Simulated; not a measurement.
# Na2Zn3SiAs4: a changed input and its effect

System: Na2Zn3SiAs4 (Cm, 10 atoms in the cell).
Method of run 1: DFT r2SCAN, scalar-relativistic, plane waves, PAW, no spin polarisation (unnamed code).

The structure derives from a Materials Project entry. Text and figures count atoms from 1; the logs count them from 0 in places.

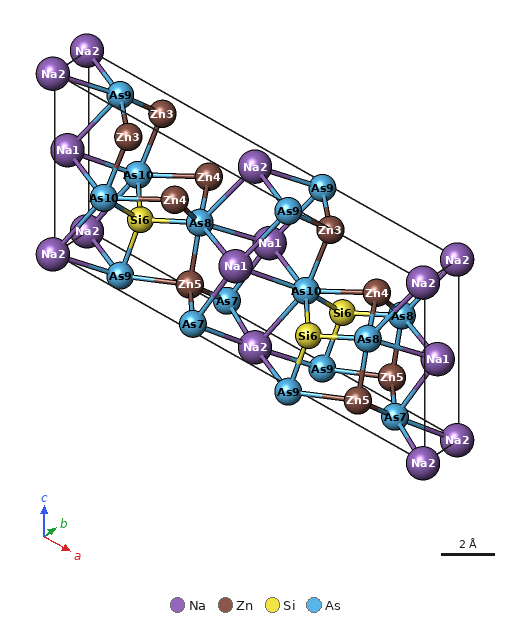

Figure 1. The starting structure (ball-and-stick view of the cell 2 times as large as that of the calculation, set on its symmetry axes, seen slightly off an axis; atoms are numbered from 1 in the order of the input).

**Input, run 1**
```yaml
crystal:
  lattice:
    - [8.201063955, -2.0231832457, 0.0036625052]
    - [8.201063955, 2.0231832457, 0.0036625052]
    - [-3.0261352408, 0.0, 6.3534149996]
  atoms:
    - { symbol: Na, position: [0.5112012629, 0.5112012629, 0.5181650578] }
    - { symbol: Na, position: [0.00480023, 0.00480023, 0.000326384] }
    - { symbol: Zn, position: [0.8010298276, 0.8010298276, 0.4785196511] }
    - { symbol: Zn, position: [0.6756749898, 0.6756749898, 0.0246133622] }
    - { symbol: Zn, position: [0.1809647994, 0.1809647994, 0.4966585859] }
    - { symbol: Si, position: [0.3143323183, 0.3143323183, 0.9678862127] }
    - { symbol: As, position: [0.6265668873, 0.6265668873, 0.2966715247] }
    - { symbol: As, position: [0.1539735512, 0.1539735512, 0.8162256375] }
    - { symbol: As, position: [0.3688989594, 0.3688989594, 0.7040520652] }
    - { symbol: As, position: [0.867418174, 0.867418174, 0.1968825188] }
basis:
  ecutwfc: 500
kpoints:
  mp_grid: { grid: [8, 8, 6] }
hamiltonian:
  xc: r2scan
scf:
  occupations: { method: gaussian, width: 0.1 }
output:
  forces: true
  stress: true
  eigenvalues: true
  write_density: true
  write_potential: true
  elf: true
  volumetric_format: npy
relax:
  adjacent_minimum: "off"
  f_tol: 0.02
  max_steps: 70
  cell: { stress_tol: 0.1 }
```

Launched with:
```bash
dft run input.yaml --threads 2 --pin off --max-ram 5120MiB --backend cpu --events-out ev --progress --plain --runs-dir out
```

Hardware: 2 threads of AMD EPYC (Zen 5), 16 GiB of memory available, shared host.

**Output, shortened to warnings, some set-up lines, iterations and results (run 1)**
```
Basis set: ecut = 500 eV, 5361 PW (Γ), FFT grids on a1−a2, a2, a3, exchange–correlation on 120×256×216 points (64 copies of the dense FFT grid, shifted against one another)
Symmetry: 2 space group operations
k-points: 114 of 384 (time reversal used)
Initial density: superposition of atomic densities (neutral atoms: chi_scale 0, normalization atom), corrected by the library's trained network
[...]
SCF iter   1: F=—  HF=-33055.624154 eV  |F-HF|=—  |Δ(HF+E_count)|=         —  Δρ=1.29e-2  dr2=3.33e-1  dr2_τ=2.10e-2  ethr=1.77e-3  ⟨swp⟩=6.5  Hψ=29662  notcnv=0  defer=39
SCF iter   2: F=—  HF=-33055.613474 eV  |F-HF|=—  |Δ(HF+E_count)|=   1.07e-2  Δρ=3.44e-3  dr2=8.43e-2  dr2_τ=1.18e-3  ethr=2.82e-4  ⟨swp⟩=2.0  Hψ=13388  notcnv=0  defer=509
SCF iter   3: F=—  HF=-33055.600951 eV  |F-HF|=—  |Δ(HF+E_count)|=   1.25e-2  Δρ=3.30e-3  dr2=5.14e-2  dr2_τ=2.02e-4  ethr=7.14e-5  ⟨swp⟩=2.0  Hψ=9477  notcnv=0  defer=509
SCF iter   4: F=—  HF=-33055.591243 eV  |F-HF|=—  |Δ(HF+E_count)|=   9.71e-3  Δρ=1.02e-3  dr2=9.48e-3  dr2_τ=2.70e-5  ethr=4.36e-5  ⟨swp⟩=2.0  Hψ=10230  notcnv=0  defer=509
SCF iter   5: F=—  HF=-33055.590333 eV  |F-HF|=—  |Δ(HF+E_count)|=   9.10e-4  Δρ=5.96e-4  dr2=3.69e-3  dr2_τ=6.92e-6  ethr=8.03e-6  ⟨swp⟩=2.4  Hψ=12525  notcnv=0  defer=491
[... 13 lines ...]
SCF iter   4: F=—  HF=-33055.589611 eV  |F-HF|=—  |Δ(HF+E_count)|=  3.06e-10  Δρ=6.16e-7  dr2=1.49e-9  dr2_τ=2.62e-11  ethr=1.05e-11  ⟨swp⟩=2.0  Hψ=11178  notcnv=0
SCF iter   5: F=—  HF=-33055.589611 eV  |F-HF|=—  |Δ(HF+E_count)|=  2.26e-10  Δρ=3.31e-7  dr2=5.11e-10  dr2_τ=5.47e-12  ethr=1.26e-12  ⟨swp⟩=2.0  Hψ=13684  notcnv=0
SCF iter   6: F=-33055.589611 eV  HF=-33055.589611 eV  |F-HF|=8.73e-11  |Δ(HF+E_count)|=  1.09e-10  Δρ=1.81e-7  dr2=1.58e-10  dr2_τ=1.80e-12  ethr=1.00e-12  ⟨swp⟩=6.6  …
SCF 2 converged in 6 iterations: F = -33055.589611 eV  dr2 = 1.58e-10
relax step   2: F+E_penalty+E_count = -33055.58961101 eV  Δ(F+E_penalty+E_count) = -2.015e-8 eV  max|allowed force component| = 1.817e-2 eV/Å  Δτ_max = 0.0000 Å  P = -0.007 …
basis re-selected at this cell: Δ(F+E_penalty+E_count) = -2.015e-8 eV, ΔP = -0.000 GPa vs the last step (what re-selecting the basis moved, of the pressure what is left beyond the Pulay correction that the steps carried, after the strain that the cell walked since its last selection, with what the …
SCF converged after 6 iterations
Free energy (F): -33055.589611 eV
Harris-Foulkes:  -33055.589611 eV  (|F-HF|=8.73e-11)
Internal energy: -33055.586180 eV  (E = F + TS)
E sigma→0 (E₀):  -33055.587896 eV
Entropy (-TS):   -0.003431 eV (-0.343 meV/atom)
Fermi energy:    7.542687 eV
--- Per-component energies (eV) ---
  E_band       = -1460.912237
  E_kinetic    = 1088.860456
  E_local      = -16301.694243  (includes V_loc(G=0)·N_el)
  E_nonlocal   = -575.420613
  E_hartree    = 7701.450304
  E_xc         = -795.993064
  E_vxc        = -662.121757  (∫ρ·V_xc dr)
  E_paw        = -13991.498848  (= ΣΔE_a)
  E_vpaw       = -452.174046  (= ΣTr[D̂ρ^β])
  E_aug_tail   = -0.000175  (compensation charges beyond the density's cutoff)
  E_vtau       = 38.738159  (kinetic-family band-sum trace: ∫τ·v_τ [+ j·A + Jᵃ·Aᵃ] dr)
  E_ewald      = -10174.783543
  E_core_change = -6.506455  (= ΣΔE_core)
  E_smearing   = -0.003431  (= −TS)
  E_closure    = -0.000000  (closes the sum)
  Σ components = -33055.589611   (vs F -33055.589611, Δ=0.00e0)
--- Forces (eV/Å), atoms counted from 1 ---
  atom   1  Na    -0.00531270     0.00000000    -0.00409183
  atom   2  Na    -0.00772237     0.00000000    -0.00047997
  atom   3  Zn     0.00997266     0.00000000    -0.00129799
  atom   4  Zn     0.00138744     0.00000000     0.00028538
  atom   5  Zn    -0.00161418     0.00000000     0.00726345
  atom   6  Si     0.00557359     0.00000000     0.01816889
  atom   7  As     0.00810669     0.00000000    -0.00170308
  atom   8  As    -0.00235776     0.00000000    -0.00513095
  atom   9  As    -0.00325823     0.00000000    -0.00169704
  atom  10  As    -0.00474337     0.00000000    -0.01133935
  max |Σ_I F_I| component: 3.18e-5 eV/Å
--- Stress (GPa, compression-positive) ---
        0.007927       0.000000       0.018924
        0.000000      -0.011499       0.000000
        0.018924       0.000000      -0.017524
  P = ⅓ Tr σ = -0.0070 GPa (-0.070 kbar)
--- Relaxed structure (1 steps of the walk, 1 accepted, 1 SCFs on fresh bases) ---
[...]
```

The input of run 2 differs as follows (lines with − go, lines with + come):
```diff
+  xc_grid: 3
+  pseudopotentials: { kind: paw, source: jth }
-  write_density: true
-  write_potential: true
-  elf: true
-  volumetric_format: npy
```

Predict how the results change.

The total energies belong to different models, so their difference says nothing on which is more stable or more accurate. The volume per atom goes from 21.09 to 21.11 Å³. The SCF takes 29 iterations over all geometry steps against 19. On the same kind of shared host run 2 took about 1.8 times as long. The two runs start from different initial densities, which also moves the count.

**Output, shortened to warnings, some set-up lines, iterations and results (run 2)**
```
Warning: basis.ecutwfc = 500 eV is below the records' recommended 1440 eV, and the density's cutoff is lower with it unless basis.ecutrho_ratio is high enough to keep the records' density cutoff: compare with a run at a higher cutoff
Warning: [file] the checks of this Na dataset prove no rule for summing its radial tables, as where they were carried onto another mesh than they were made on, and Gregory's rule is taken, under which a leading mesh point left out moves its sums only by what lay on the interval it spanned. That does not make them correct, and they differ from Quantum ESPRESSO's on this file; a re-export a …
Warning: [file] the checks of this Zn dataset prove no rule for summing its radial tables, as where they were carried onto another mesh than they were made on, and Gregory's rule is taken, under which a leading mesh point left out moves its sums only by what lay on the interval it spanned. That does not make them correct, and they differ from Quantum ESPRESSO's on this file; a re-export a …
Warning: [file] the checks of this Si dataset prove no rule for summing its radial tables, as where they were carried onto another mesh than they were made on, and Gregory's rule is taken, under which a leading mesh point left out moves its sums only by what lay on the interval it spanned. That does not make them correct, and they differ from Quantum ESPRESSO's on this file; a re-export a …
Warning: [file] the checks of this As dataset prove no rule for summing its radial tables, as where they were carried onto another mesh than they were made on, and Gregory's rule is taken, under which a leading mesh point left out moves its sums only by what lay on the interval it spanned. That does not make them correct, and they differ from Quantum ESPRESSO's on this file; a re-export a …
Basis set: ecut = 500 eV, 5361 PW (Γ), FFT grids on a1−a2, a1+a3, a3, exchange–correlation on 120×240×192 points (27 copies of the dense FFT grid, shifted against one another)
Symmetry: 2 space group operations
k-points: 114 of 384 (time reversal used)
Initial density: superposition of atomic densities (chi_scale 0.1, normalization cell, long waves kept (reshape's long-wave potential 0.16 eV rms))
[...]
SCF iter   1: F=—  HF=-33043.926893 eV  |F-HF|=—  |Δ(HF+E_count)|=         —  Δρ=4.35e-2  dr2=6.51e0  dr2_τ=1.22e-1  ethr=3.10e-3  ⟨swp⟩=10.8  Hψ=47878  notcnv=0  defer=25
SCF iter   2: F=—  HF=-33042.837180 eV  |F-HF|=—  |Δ(HF+E_count)|=    1.09e0  Δρ=2.16e-2  dr2=1.50e0  dr2_τ=4.09e-2  ethr=3.10e-3  ⟨swp⟩=4.2  Hψ=15775  notcnv=0  defer=564
SCF iter   3: F=—  HF=-33042.716495 eV  |F-HF|=—  |Δ(HF+E_count)|=   1.21e-1  Δρ=8.00e-3  dr2=1.58e-1  dr2_τ=5.14e-3  ethr=1.27e-3  ⟨swp⟩=4.5  Hψ=13348  notcnv=0  defer=563
SCF iter   4: F=—  HF=-33042.713821 eV  |F-HF|=—  |Δ(HF+E_count)|=   2.67e-3  Δρ=4.91e-3  dr2=6.02e-2  dr2_τ=1.81e-3  ethr=1.34e-4  ⟨swp⟩=3.8  Hψ=14739  notcnv=0  defer=495
SCF iter   5: F=—  HF=-33042.700015 eV  |F-HF|=—  |Δ(HF+E_count)|=   1.38e-2  Δρ=1.53e-3  dr2=1.27e-2  dr2_τ=2.61e-4  ethr=5.10e-5  ⟨swp⟩=2.2  Hψ=12064  notcnv=0  defer=495
[... 25 lines ...]
SCF iter   4: F=—  HF=-33042.703813 eV  |F-HF|=—  |Δ(HF+E_count)|=   9.55e-7  Δρ=2.11e-6  dr2=3.51e-9  dr2_τ=1.62e-8  ethr=7.79e-12  ⟨swp⟩=5.0  Hψ=22540  notcnv=0
SCF iter   5: F=—  HF=-33042.703813 eV  |F-HF|=—  |Δ(HF+E_count)|=   1.85e-8  Δρ=9.83e-7  dr2=1.38e-9  dr2_τ=1.26e-9  ethr=2.98e-12  ⟨swp⟩=4.8  Hψ=18237  notcnv=0
SCF iter   6: F=-33042.703813 eV  HF=-33042.703813 eV  |F-HF|=5.24e-10  |Δ(HF+E_count)|=   6.05e-9  Δρ=2.89e-7  dr2=3.69e-10  dr2_τ=4.58e-11  ethr=1.00e-12  ⟨swp⟩=16.8  …
SCF 3 converged in 6 iterations: F = -33042.703813 eV  dr2 = 3.69e-10
relax step   3: F+E_penalty+E_count = -33042.70381323 eV  Δ(F+E_penalty+E_count) = -7.604e-4 eV  max|allowed force component| = 5.881e-3 eV/Å  Δτ_max = 0.0000 Å  P = +0.021 …
basis re-selected at this cell: Δ(F+E_penalty+E_count) = -7.604e-4 eV, ΔP = +0.003 GPa vs the last step (what re-selecting the basis moved, of the pressure what is left beyond the Pulay correction that the steps carried, after the strain that the cell walked since its last selection, with what the …
SCF converged after 6 iterations
Free energy (F): -33042.703813 eV
Harris-Foulkes:  -33042.703813 eV  (|F-HF|=5.24e-10)
Internal energy: -33042.700054 eV  (E = F + TS)
E sigma→0 (E₀):  -33042.701934 eV
Entropy (-TS):   -0.003759 eV (-0.376 meV/atom)
Fermi energy:    7.918129 eV
--- Per-component energies (eV) ---
  E_band       = -1420.563094
  E_kinetic    = 1496.460731
  E_local      = -18237.451441  (includes V_loc(G=0)·N_el)
  E_nonlocal   = 892.827781
  E_hartree    = 6732.774136
  E_xc         = -560.274615
  E_vxc        = -771.470756  (∫ρ·V_xc dr)
  E_paw        = -13194.805065  (= ΣΔE_a)
  E_vpaw       = 1679.774109  (= ΣTr[D̂ρ^β])
  E_aug_tail   = -0.002022  (compensation charges beyond the density's cutoff)
  E_vtau       = 53.750016  (kinetic-family band-sum trace: ∫τ·v_τ [+ j·A + Jᵃ·Aᵃ] dr)
  E_ewald      = -10165.789483
  E_core_change = -6.440076  (= ΣΔE_core)
  E_smearing   = -0.003759  (= −TS)
  E_closure    = -0.000000  (closes the sum)
  Σ components = -33042.703813   (vs F -33042.703813, Δ=0.00e0)
--- Forces (eV/Å), atoms counted from 1 ---
  atom   1  Na    -0.00577505    -0.00000000    -0.00257974
  atom   2  Na    -0.00372322    -0.00000000    -0.00060705
  atom   3  Zn     0.00271382    -0.00000000    -0.00125419
  atom   4  Zn    -0.00506988     0.00000000    -0.00227128
  atom   5  Zn     0.00040457     0.00000000     0.00587627
  atom   6  Si    -0.00053489    -0.00000000    -0.00119134
  atom   7  As     0.00497844    -0.00000000    -0.00201871
  atom   8  As     0.00249833    -0.00000000    -0.00058840
  atom   9  As     0.00220611     0.00000000    -0.00020418
  atom  10  As     0.00230037     0.00000000     0.00479346
  max |Σ_I F_I| component: 4.52e-5 eV/Å
--- Stress (GPa, compression-positive) ---
        0.041979       0.000000       0.021734
        0.000000       0.004874       0.000000
        0.021734       0.000000       0.015929
  P = ⅓ Tr σ = 0.0209 GPa (0.209 kbar)
--- Relaxed structure (2 steps of the walk, 2 accepted, 1 SCFs on fresh bases) ---
[...]
```

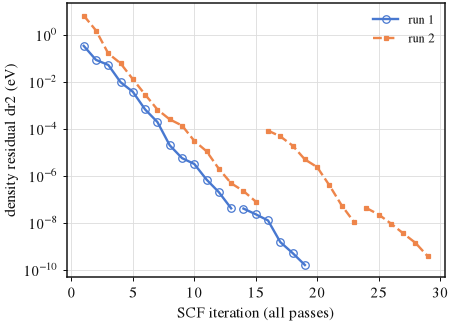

Figure 2. Convergence of the two runs: density residual dr2 against the SCF iteration. A break in a curve parts two SCF passes. Run 1 takes 19 iterations in all, and run 2 takes 29.

**The two runs side by side**

| quantity | run 1 | run 2 |
| --- | --- | --- |
| outcome | converged | converged |
| free energy per atom (eV) | −3305.5590 | −3304.2704 |
| gap on the mesh (eV) | 0.00 | 0.00 |
| pressure (GPa) | −0.01 | 0.02 |
| volume per atom (Å³) | 21.09 | 21.11 |
| largest force (eV/Å) | 0.019 | 0.006 |
| SCF iterations | 19 | 29 |
| irreducible k-points | 114 | 114 |
| wall time (shared host) | 1.9 min | 3.3 min |

For run 2: These settings are looser than, or depart from, a standard set-up, so the numbers are not reference values for this system. Warnings: the cutoff is below the recommended one.
